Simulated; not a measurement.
# Al on the Zn site in Al₂ZnS₄: how the atoms around it move

Al on the Zn site in Al₂ZnS₄, a crystal with space group Fd3̄m: charge state +1, in a supercell of 56 atoms. The atoms were relaxed with PBEsol.

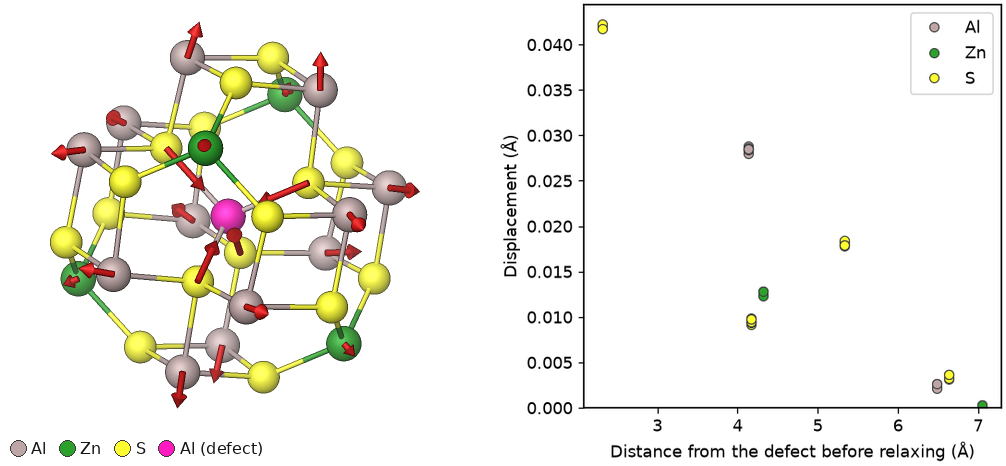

Left: the surroundings of the defect before relaxing, with arrows 35 times as long as the displacements. Right: how far each other atom moves.

The nearest neighbours of the Al atom are four S. Their distance from it shrinks from 2.32 to 2.27 Å on average. The largest displacement of another atom is 0.04 Å; beyond 5.0 Å, half the shortest distance between a defect and its periodic image, no atom moves by more than 0.02 Å.

Cost of the run (relaxation of atoms, PBEsol, Al17Zn7S32, 56 atoms, charge +1, k-mesh 1×1×1, cutoff 420 eV): 38 s of wall time on 4 threads of Arm Neoverse N1, shared host.
